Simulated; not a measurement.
System: TmCdBr.

```yaml
crystal:
  lattice:
    - [5.64460, 0.00000, 0.00000]
    - [0.00000, 5.64460, 0.00000]
    - [0.00000, 0.00000, 6.27742]
  atoms:
    - { symbol: Tm, position: [0.50000, 0.50000, 0.25000] }
    - { symbol: Tm, position: [0.50000, 0.50000, 0.75000] }
    - { symbol: Cd, position: [0.00000, 0.00000, 0.00000] }
    - { symbol: Cd, position: [0.00000, 0.00000, 0.50000] }
    - { symbol: Br, position: [0.00000, 0.50000, 0.00000] }
    - { symbol: Br, position: [0.50000, 0.00000, 0.50000] }
```

Space group P4₂/mmc; a structure generated by program, which may or may not match a known phase; computed without spin polarisation; no Hubbard U on the f states and no spin–orbit coupling.

Computed with DFT PBE, scalar-relativistic, plane waves, PAW; 4f electrons in the core of a trivalent norm-conserving potential.

What will maps of the valence pseudo-density and electron localisation function show?

Cd–Br (2.82 Å): ρ is about 0.25 e/Å³ halfway; the ELF is about 0.20 at the midpoint; no shared electron pair shows on this line.

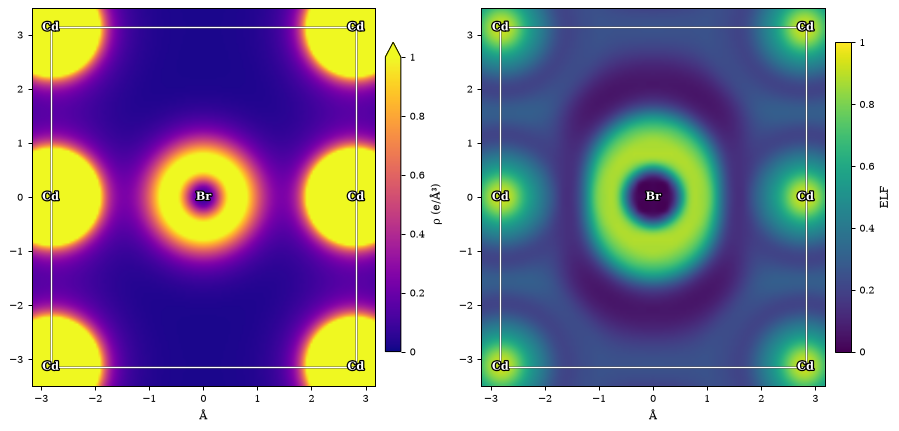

Computed valence pseudo-density and electron localisation function on the (010) plane of the conventional cell, in this order. 

Core electrons are replaced by pseudopotentials, and the valence fields are smoothed inside the atomic spheres.

The PBE single point behind this (6 atoms in its input) needed 2.6 min of wall time on one thread of Arm Neoverse V2, with a peak memory of 1.6 GiB. Command: `dft run input.yaml --threads 1 --pin off --max-ram 2560MiB --backend cpu --events-out ev --progress --plain --runs-dir out`. The host was shared, and the program was a development build.
